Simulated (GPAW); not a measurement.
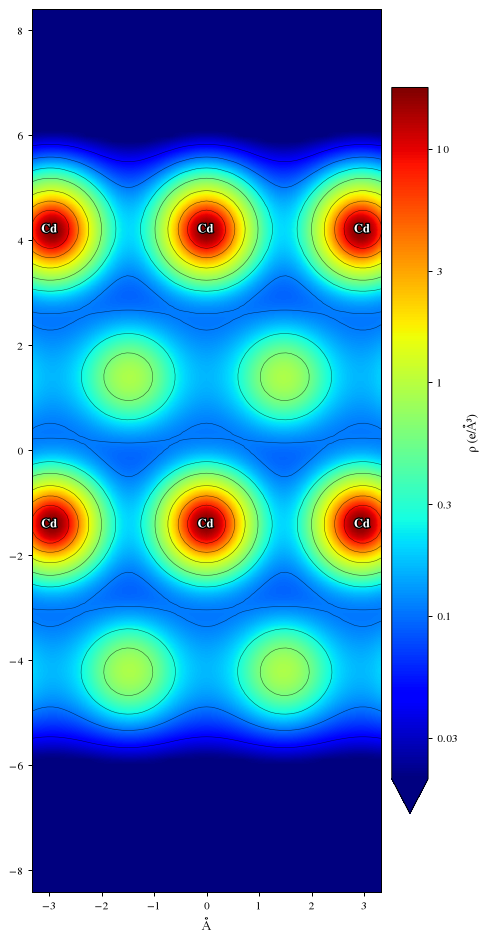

Figure 1: Cd (slab). Valence pseudo-density on the (11̄0) plane of the calculation cell, a cut from vacuum to vacuum.

Computed with GPAW Kohn-Sham DFT of a periodic cell, PBE, GPAW PAW data sets (gpaw-data 1.2.1) (GPAW).

The calculation's input:

```
import numpy as np
from ase import Atoms
from ase.dft.bandgap import bandgap
from ase.io import write
from ase.units import Bohr
from gpaw import GPAW, PW
from gpaw.elf import elf_from_dft_calculation

atoms = Atoms(['Cd', 'Cd', 'Cd', 'Cd'],
              cell=[[2.9788725081, 0, 0.0],
                    [-1.4894362541, 2.5797792666, 0.0],
                    [0.0, 0.0, 23.426475]],
              scaled_positions=[[0.6666666667, 0.3333333334, 0.3201505988],
                                [0.3333333333, 0.6666666666, 0.4400501996],
                                [0.6666666667, 0.3333333334, 0.5599498004],
                                [0.3333333333, 0.6666666666, 0.6798494012]],
              pbc=True)
atoms.pbc = (True, True, False)

calc = GPAW(mode=PW(450),
            xc='PBE',
            kpts={'size': (10, 10, 1), 'gamma': True},
            occupations={'name': 'fermi-dirac', 'width': 0.05},
            nbands=38,
            convergence={'density': 1e-05, 'energy': 1e-05},
            maxiter=150,
            poissonsolver={'dipolelayer': 'xy'},
            txt='gpaw.txt')
atoms.calc = calc
energy = atoms.get_potential_energy()
forces = atoms.get_forces()
calc.write('gs.gpw')
write('result.traj', atoms)
print(f'Energy: {energy:.6f} eV')
print('Forces (eV/A):')
print(forces.round(4))
print('Fermi level:', round(calc.get_fermi_level(), 4), 'eV')
print(f'Gap: {bandgap(calc)[0]:.4f} eV, direct: {bandgap(calc, direct=True)[0]:.4f} eV')

v = calc.get_electrostatic_potential().mean(axis=(0, 1))
z = np.arange(len(v)) * atoms.cell[2, 2] / len(v)
ef = calc.get_fermi_level()
np.savetxt('planar.dat', np.c_[z, v], fmt='%.4f')
below, above = np.interp([1.5, atoms.cell[2, 2] - 1.5], z, v) - ef
print(f'Work functions: bottom {below:.4f} eV, top {above:.4f} eV')
print('Dipole moment:', *calc.get_dipole_moment().round(5), 'e A')

# fields on the real-space grid
write('density.cube', atoms, data=calc.get_pseudo_density() * Bohr**3)
write('potential.cube', atoms, data=calc.get_electrostatic_potential())
write('elf.cube', atoms, data=elf_from_dft_calculation(calc).data)
```

Launched as:

```sh
OMP_NUM_THREADS=1 python run.py
```

Read the bonding off the picture.

Answer. The plane passes through Cd nuclei. Atoms just off the plane (Cd, 0.9 Å away) can leave unmarked features too. Cd–Cd (2.98 Å): ρ is about 0.2 e/Å³ halfway. The density dies away to nearly zero in the vacuum.

Time and hardware: the PBE single point behind this (4 atoms in its input) needed 43 s of wall time on one thread of Arm Neoverse V1. The host was shared with other jobs, which can slow a run.
